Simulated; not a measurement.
Run report: Ge, single-point calculation

The run: single-point calculation of Ge (P6₃/mmc, 4 atoms in the cell). Method and program: DFT, PBEsol, paw_fr, spin-orbit coupling.

The structure derives from a Materials Project entry. Figures and captions count atoms from 1; the log counts them from 0 in places.

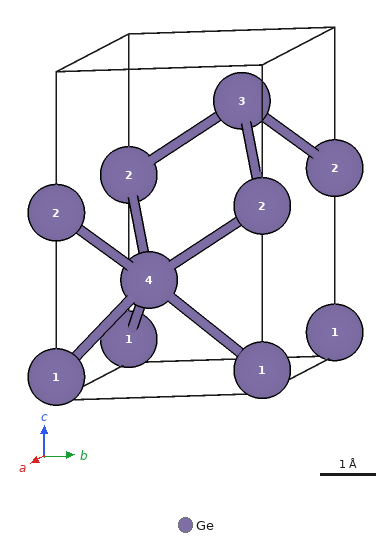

Figure 1. The input geometry (ball-and-stick view of the cell of the calculation, seen slightly off an axis; atoms are numbered from 1 in the order of the input). An atom can appear more than once, as a periodic image. Near neighbours in the periodic cell (some may lie outside the picture): Ge has 6 Ge at 2.70 Å.

**The input**
```yaml
crystal:
  lattice:
    - [3.8369656849, 0.0, 0.0]
    - [-1.9184828425, 3.3229097565, 0.0]
    - [0.0, 0.0, 6.1504743557]
  atoms:
    - { symbol: Ge, position: [0.0, 0.0, 1.0711871631] }
    - { symbol: Ge, position: [0.0, 0.0, 0.5711871631] }
    - { symbol: Ge, position: [0.3333333333, 0.6666666667, 0.8211128369] }
    - { symbol: Ge, position: [0.6666666667, 0.3333333333, 0.3211128369] }
basis:
  ecutwfc: "200 eV"
kpoints:
  mp_grid: { grid: [12, 12, 4] }
hamiltonian:
  xc: pbesol
  pseudopotentials: { kind: paw_fr }
scf:
  occupations: { method: gaussian, width: 0.1 }
output:
  forces: true
  eigenvalues: true
  stress: true
magnetization:
  noncollinear: true
  spin_orbit: true
```

Launched with:
```bash
dft run input.yaml --threads 4 --pin off --max-ram 9216MiB --backend cpu --events-out ev --progress --plain --runs-dir out
```

**Log**
```
Warning: basis.ecutwfc = 200 eV is below the records' recommended 420 eV, and the density's cutoff is lower with it unless basis.ecutrho_ratio is high enough to keep the records' density cutoff: compare with a run at a higher cutoff
Engine: dft, x86_64-unknown-linux-gnu
Pseudopotentials: kind: paw_fr
Pseudopotential: Ge, paw_fr, valence charge 14, recommended cutoff 420 eV (normal), Ge.paw#standard-fr
Functional definition: PBEsol
  exchange = pbesol_x
  correlation = pbesol_c
non-collinear run that drives no moment, with spin-orbit: no starting moment large enough to seed its density (crystal.atoms[].spin), no starting occupations that ask for one, no magnetisation constraint and no magnetic field, so the semilocal B_xc is pinned to zero
Crystal: 4 atoms, lattice volume = 78.418 Å³
Basis set: ecut = 200 eV, 537 PW (Γ), exchange–correlation on 36×36×60 points (8 copies of the dense FFT grid, shifted against one another)
Bands: 68, of which v1, the nominal top of the filled ones, is band 56 counted from 1 (55 counted from 0)
Symmetry: 12 space group operations + 12 with time reversal
Magnetic group: BNS 186.204 (UNI 1434), of the structure as read, at distance tolerance 4.3e-5 Å
k-points: 57 of 576 (time reversal used)
Projection manifold: j_resolved (fully-relativistic pseudo-atomic orbitals)
Non-local potential: Ge, projectors of the file, l = 0: 2, l = 1: 4, l = 2: 6, l = 3: 2
PAW form: soft (Blöchl's): semilocal exchange-correlation on the pseudo side does not see the compensation charge
PAW frozen core: Ge, regenerated for the run's functional, and the local potential with it (the file was generated under x = pbe(κ = 0.804, μ = 0.2195149727645171), c = pbe(β = 0.06672455060314922))
PAW one-centre angular grid: Ge, 590 points (default); XC on 64 Gauss nodes
Initial density: superposition of atomic densities (chi_scale 0.1, normalization cell)
Initial wavefunctions: pseudopotential atomic-orbital guess
Functional: x = pbesol(κ = 0.804, μ = 0.12345679012345678), c = pbesol(β = 0.046)
SCF iter   1: F=—  HF=-16986.867378 eV  |F-HF|=—  |Δ(HF+E_count)|=         —  Δρ=5.45e-2  dr2=1.30e0  dr2_m=0.00e0 (ungated)  ethr=3.10e-3  |M|=0.00e0 ∫|m|=0.00e0 μB  |m|>n=0.0e0 m-floor=0.0e0 τ_xc=0.0e0  β_m=0.30  ⟨swp⟩=5.5  Hψ=15321  notcnv=0  defer=12
preconditioner: auto → Kerker (q_TF=auto, 2.579 Å⁻¹)  [metal: Δε(μ)=0.059 eV  Ē_g=21.699 eV  σ=0.100 eV  W_gap=0.31  n_scr=22 (ndim 8)  ℏωp=31.4 eV  f_vac=0.028  D(μ)=1.50/eV (n_scr^D=2)]
spin=Noncollinear: Kerker preconditioning applied to the charge; magnetization (m_x, m_y, m_z) channels mix plain (no charge-response kernel on spin).
SCF iter   2: F=—  HF=-16981.518356 eV  |F-HF|=—  |Δ(HF+E_count)|=    5.35e0  Δρ=2.04e-2  dr2=2.23e-1  dr2_m=0.00e0 (ungated)  ethr=2.33e-3  |M|=0.00e0 ∫|m|=0.00e0 μB  |m|>n=0.0e0 m-floor=0.0e0 τ_xc=0.0e0  β_m=0.50  ⟨swp⟩=2.0  Hψ=8085  notcnv=0  defer=294
SCF iter   3: F=—  HF=-16979.653604 eV  |F-HF|=—  |Δ(HF+E_count)|=    1.86e0  Δρ=1.34e-2  dr2=1.08e-1  dr2_m=0.00e0 (ungated)  ethr=3.99e-4  |M|=0.00e0 ∫|m|=0.00e0 μB  |m|>n=0.0e0 m-floor=0.0e0 τ_xc=0.0e0  β_m=0.71  ⟨swp⟩=2.8  Hψ=8848  notcnv=0  defer=294
SCF iter   4: F=—  HF=-16979.643132 eV  |F-HF|=—  |Δ(HF+E_count)|=   1.05e-2  Δρ=4.75e-3  dr2=2.07e-2  dr2_m=0.00e0 (ungated)  ethr=1.93e-4  |M|=0.00e0 ∫|m|=0.00e0 μB  |m|>n=0.0e0 m-floor=0.0e0 τ_xc=0.0e0  β_m=0.85  ⟨swp⟩=1.0  Hψ=3601  notcnv=0  defer=294
SCF iter   5: F=—  HF=-16979.633608 eV  |F-HF|=—  |Δ(HF+E_count)|=   9.52e-3  Δρ=1.03e-3  dr2=1.59e-3  dr2_m=0.00e0 (ungated)  ethr=3.69e-5  |M|=0.00e0 ∫|m|=0.00e0 μB  |m|>n=0.0e0 m-floor=0.0e0 τ_xc=0.0e0  β_m=0.93  ⟨swp⟩=3.0  Hψ=6880  notcnv=0  defer=294
SCF iter   6: F=—  HF=-16979.633506 eV  |F-HF|=—  |Δ(HF+E_count)|=   1.02e-4  Δρ=3.49e-4  dr2=8.38e-5  dr2_m=0.00e0 (ungated)  ethr=2.84e-6  |M|=0.00e0 ∫|m|=0.00e0 μB  |m|>n=0.0e0 m-floor=0.0e0 τ_xc=0.0e0  β_m=0.96  ⟨swp⟩=2.0  Hψ=4490  notcnv=0  defer=294
SCF iter   7: F=—  HF=-16979.633519 eV  |F-HF|=—  |Δ(HF+E_count)|=   1.28e-5  Δρ=7.22e-5  dr2=1.65e-6  dr2_m=0.00e0 (ungated)  ethr=1.50e-7  |M|=0.00e0 ∫|m|=0.00e0 μB  |m|>n=0.0e0 m-floor=0.0e0 τ_xc=0.0e0  β_m=0.90  ⟨swp⟩=2.0  Hψ=6882  notcnv=0  defer=294
SCF iter   8: F=—  HF=-16979.633518 eV  |F-HF|=—  |Δ(HF+E_count)|=   8.47e-7  Δρ=2.80e-5  dr2=2.94e-7  dr2_m=0.00e0 (ungated)  ethr=2.94e-9  |M|=0.00e0 ∫|m|=0.00e0 μB  |m|>n=0.0e0 m-floor=0.0e0 τ_xc=0.0e0  β_m=0.95  ⟨swp⟩=2.0  Hψ=6766  notcnv=0  defer=294
SCF iter   9: F=-16979.633518 eV  HF=-16979.633518 eV  |F-HF|=1.61e-8  |Δ(HF+E_count)|=   1.08e-9  Δρ=7.70e-6  dr2=2.12e-8  dr2_m=0.00e0 (ungated)  ethr=1.79e-10  |M|=0.00e0 ∫|m|=0.00e0 μB  |m|>n=0.0e0 m-floor=0.0e0 τ_xc=0.0e0  ⟨swp⟩=7.8  Hψ=13981  notcnv=0
SCF 1 converged in 9 iterations: F = -16979.633518 eV  dr2 = 2.12e-8
  greatest PAW one-centre occupation: 0.996 electrons in one spin orbital (limit 2), on the Ge atom at site 0 (counted from 0), in its partial waves of l = 2
```

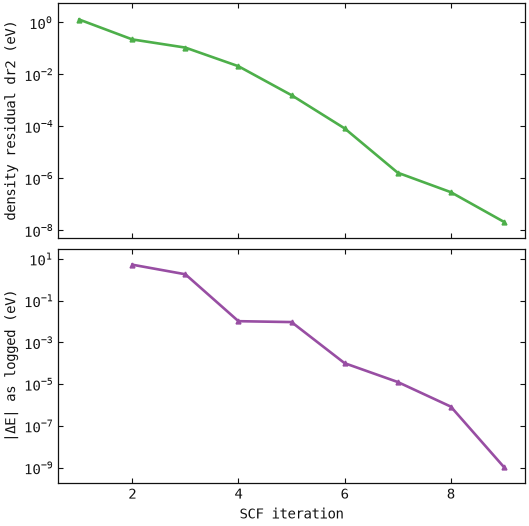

Figure 2. Convergence of the self-consistent field: density residual dr2 and size of the energy change against the SCF iteration. The residual falls at every step.

```
SCF converged after 9 iterations
Magnetization: |M| = 0.0000 μB,  M = (+0.0000, +0.0000, +0.0000) μB
Absolute magnetization: 0.0000 μB (∫|m|)
  site 0: m = (+0.0000, +0.0000, +0.0000) μB, |m| = 0.0000 μB  (R = 1.11 Å)
  site 1: m = (+0.0000, +0.0000, +0.0000) μB, |m| = 0.0000 μB  (R = 1.11 Å)
  site 2: m = (+0.0000, +0.0000, +0.0000) μB, |m| = 0.0000 μB  (R = 1.11 Å)
  site 3: m = (+0.0000, +0.0000, +0.0000) μB, |m| = 0.0000 μB  (R = 1.11 Å)
Free energy (F): -16979.633518 eV
Harris-Foulkes:  -16979.633518 eV  (|F-HF|=1.61e-8)
Internal energy: -16979.626426 eV  (E = F + TS)
E sigma→0 (E₀):  -16979.629972 eV
Entropy (-TS):   -0.007091 eV (-1.773 meV/atom)
Fermi energy:    10.068631 eV
--- Per-component energies (eV) ---
  E_band       = -665.061616
  E_kinetic    = 484.030212
  E_local      = -8938.243290  (includes V_loc(G=0)·N_el)
  E_nonlocal   = 1834.708108
  E_hartree    = 3912.185087
  E_xc         = -304.277443
  E_vxc        = -263.885143  (∫ρ·V_xc dr)
  E_paw        = -8067.398919  (= ΣΔE_a)
  E_vpaw       = -1606.029023  (= ΣTr[D̂ρ^β])
  E_aug_tail   = -0.024766  (compensation charges beyond the density's cutoff)
  E_ewald      = -5904.289978
  E_core_change = 3.684562  (= ΣΔE_core)
  E_smearing   = -0.007091  (= −TS)
  E_closure    = -0.000000  (closes the sum)
  Σ components = -16979.633518   (vs F -16979.633518, Δ=0.00e0)
--- Forces (eV/Å), atoms counted from 1 ---
  atom   1  Ge    -0.00000000    -0.00000000    -0.00179708
  atom   2  Ge     0.00000000     0.00000000    -0.00179708
  atom   3  Ge     0.00000000     0.00000000     0.00179075
  atom   4  Ge    -0.00000000     0.00000000     0.00179075
  max |Σ_I F_I| component: 1.27e-5 eV/Å
--- Stress (GPa, compression-positive) ---
       -1.096622       0.000000       0.000000
        0.000000      -1.096622       0.000000
       -0.000000       0.000000      -0.910793
  P = ⅓ Tr σ = -1.0347 GPa (-10.347 kbar)
--- Band table (eV; the first three rows and the last of 57) ---
  k-point 0: bands = ["-19.2451", "-19.2451", "-19.1574", "-19.1574", "-19.1561", "-19.1561", "-19.0821", "-19.0821", "-19.0796", "-19.0796", "-19.0571", "-19.0571", "-19.0015", "-19.0015", "-18.9171", "-18.9171", "-18.6232", "-18.6232", "-18.5483", "-18.5483", "-18.5253", "-18.5253", "-18.5197", "-18.5197", "-18.4951", "-18.4951", "-18.4379", "-18.4379", "-18.4296", "-18.4296", "-18.4237", "-18.4237", "-18.3811", "-18.3811", "-18.3808", "-18.3808", "-18.3423", "-18.3423", "-18.1020", "-18.1020", "-3.1104", "-3.1104", "0.5951", "0.5951", "0.8718", "0.8718", "8.4612", "8.4612", "9.2993", "9.2993", "9.4953", "9.4953", "10.9485", "10.9485", "10.9680", "10.9680", "11.1375", "11.1375", "11.7972", "11.7972", "12.5825", "12.5825", "12.7878", "12.7878", "14.0357", "14.0357", "14.8317", "14.8317"]
  k-point 1: bands = ["-19.1821", "-19.1821", "-19.1263", "-19.1263", "-19.1070", "-19.1070", "-19.0009", "-19.0009", "-18.9483", "-18.9483", "-18.9333", "-18.9333", "-18.7265", "-18.7265", "-18.7129", "-18.7129", "-18.5609", "-18.5609", "-18.5097", "-18.5097", "-18.5034", "-18.5034", "-18.4389", "-18.4389", "-18.3863", "-18.3863", "-18.3467", "-18.3467", "-18.3451", "-18.3451", "-18.2812", "-18.2812", "-18.2233", "-18.2233", "-18.0275", "-18.0275", "-17.8971", "-17.8971", "-17.7593", "-17.7593", "-2.8660", "-2.8660", "-0.9389", "-0.9389", "2.8220", "2.8220", "7.4866", "7.4866", "9.4975", "9.4975", "9.6934", "9.6934", "10.6351", "10.6351", "10.6654", "10.6654", "10.8570", "10.8570", "11.4531", "11.4531", "12.7422", "12.7422", "12.9245", "12.9245", "14.2196", "14.2196", "14.3881", "14.3881"]
  k-point 2: bands = ["-19.0101", "-19.0101", "-19.0101", "-19.0101", "-18.8731", "-18.8731", "-18.8731", "-18.8731", "-18.6951", "-18.6951", "-18.6951", "-18.6951", "-18.6563", "-18.6563", "-18.6563", "-18.6563", "-18.4044", "-18.4044", "-18.4044", "-18.4044", "-18.2454", "-18.2454", "-18.2454", "-18.2454", "-18.2304", "-18.2304", "-18.2304", "-18.2304", "-18.1268", "-18.1268", "-18.1268", "-18.1268", "-17.7006", "-17.7006", "-17.7006", "-17.7006", "-17.6554", "-17.6554", "-17.6554", "-17.6554", "-2.1330", "-2.1330", "-2.1330", "-2.1330", "5.2057", "5.2057", "5.2057", "5.2057", "10.0366", "10.0366", "10.0366", "10.0366", "10.2369", "10.2369", "10.2369", "10.2369", "10.8693", "10.8693", "10.8693", "10.8693", "13.3237", "13.3237", "13.3237", "13.3237", "13.4822", "13.4822", "13.4822", "13.4822"]
  k-point 56: bands = ["-19.0247", "-19.0247", "-19.0147", "-19.0147", "-19.0070", "-19.0070", "-18.9695", "-18.9695", "-18.8505", "-18.8505", "-18.8491", "-18.8491", "-18.8095", "-18.8095", "-18.8057", "-18.8057", "-18.4112", "-18.4112", "-18.4066", "-18.4066", "-18.3702", "-18.3702", "-18.3082", "-18.3082", "-18.2934", "-18.2934", "-18.2555", "-18.2555", "-18.2527", "-18.2527", "-18.1723", "-18.1723", "-18.1158", "-18.1158", "-18.1156", "-18.1156", "-18.0984", "-18.0984", "-18.0201", "-18.0201", "1.1887", "1.1887", "1.2049", "1.2049", "1.5007", "1.5007", "1.5169", "1.5169", "5.1545", "5.1545", "5.1692", "5.1692", "9.3224", "9.3224", "9.3590", "9.3590", "10.9375", "10.9375", "10.9991", "10.9991", "11.8939", "11.8939", "12.0103", "12.0103", "16.5638", "16.5638", "16.7069", "16.7069"]
```

**Key numbers**

- outcome: converged
- space group (tolerance 0.01 Å): P6₃/mmc (194)
- electrons treated: 56
- free energy: −16979.6335 eV
- Fermi energy: 10.069 eV
- gap on the k-point mesh: none (metallic)
- net moment of the cell: 0.00 μB
- integrated absolute moment: 0.00 μB
- pressure: −1.03 GPa
- largest force (length of the vector): 0.002 eV/Å
- hardware: 4 threads of Intel Xeon @ 2.50GHz (Skylake/Cascade Lake), 189 GiB of memory available, shared host
- wall time: 15 s (CPU time 53 s)
- peak memory: 0.65 GiB

**Notes**

Settings chosen away from the usual ones: hamiltonian.pseudopotentials set to {"kind": "paw_fr"}; magnetization set to {"noncollinear": true, "spin_orbit": true}; basis.ecutwfc set to 200 eV (from 420). These settings are looser than, or depart from, a standard set-up, so the numbers are not reference values for this system. Warnings of the run: the cutoff is below the recommended one.
